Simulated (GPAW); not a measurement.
# A resonance of the Ti K edge of TiPd (Pm-3m) against bond length

The cell was scaled uniformly, with the atoms at fixed fractional places, and the Ti K spectrum of atom 2 (8 Pd at 2.75 Å and 6 Ti at 3.18 Å (cube and octahedron, as in bcc, site symmetry m-3m) at V × 1) was computed each time (GPAW, LDA, excited-electron core hole (neutral cell), 8-atom cell with 5.5 Å between holes, 6×6×6 k points, dipole transitions, Gaussian full width 0.94 eV up to 4 eV, rising linearly to 3.5 eV at 25 eV). One of the maxima over 12 eV that can be followed through the series is drawn at random; its energy counts from each run's own zero, the lowest empty level, and is refined by a parabola through three grid points.

| volume | nearest distance R (Å) | maximum (eV) |
| --- | --- | --- |
| V × 0.94 | 2.698 | 25.11 |
| V × 0.97 | 2.726 | ? |
| V × 1 | 2.754 | 23.95 |
| V × 1.06 | 2.808 | 23.03 |

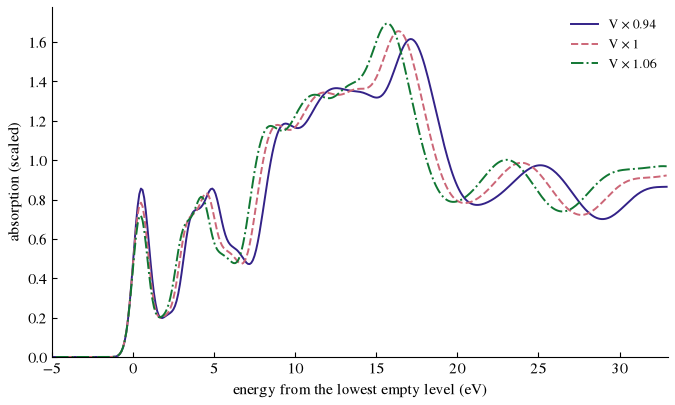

The spectra of the runs whose value is given.

Q: A scattering resonance should follow E = a + b/R². Fit this to the given rows and predict the maximum at V × 0.97.

With x = 1/R²: 0.13738, 0.13185 and 0.12683 Å⁻², mean 0.13202; the mean of E is 24.030 eV. Σ(x − x̄)(E − Ē) = 0.01099 and Σ(x − x̄)² = 5.569e-05, so b = 197.4 eV Å² and a = 24.030 − 197.4 × 0.13202 = -2.03 eV. The line passes the given rows within 0.05 eV. At R = 2.726 Å, x = 0.13457 and E = 24.53 eV. The run gives 24.50 eV: the interpolation misses by +0.03 eV, against a total move of 2.08 eV over the series. The offset a shouldn't be read as the rule's energy origin: the zero itself moves with volume. Over so small a range of R any smooth trend fits this form. Quadrupole 1s→3d transitions, which feed the pre-edge, are not in the dipole spectrum. The holes are only 5.5 Å apart, so the shape is probably not converged with cell size; no larger cell was run here.

Measured cost of this study's runs, whether or not they are used above (GPAW, LDA, TiPd, cutoff 430 eV), all on 2 MPI ranks of Arm Neoverse V2, shared host:

| run | atoms | k-mesh | spectrum's k-mesh | empty bands | core hole | wall time |
| --- | --- | --- | --- | --- | --- | --- |
| SCF | 2 | 8×8×8 | – | – | – | 6.6 s |
| core-level spectrum | 8 | 6×6×6 | 6×6×6 | 120 | XCH | 5.7 min |
| core-level spectrum | 8 | 6×6×6 | 6×6×6 | 115 | XCH | 5.6 min |
| core-level spectrum | 8 | 6×6×6 | 6×6×6 | 117 | XCH | 5.7 min |
| core-level spectrum | 8 | 6×6×6 | 6×6×6 | 124 | XCH | 6.1 min |

[Hosts, paths, dates, database ids (printed as entryN), source tags and the programs' standing remarks are cut or masked in the printed files.]

[Lists of maxima count a maximum above −3 eV only where it reaches 4 % of the highest in the window and stands out from its surroundings by 2 % of it (1.5 % where it reaches 55 %); shoulders and weaker maxima are passed over, and of the rest the first, up to two pre-edge ones and the few strongest are named.]
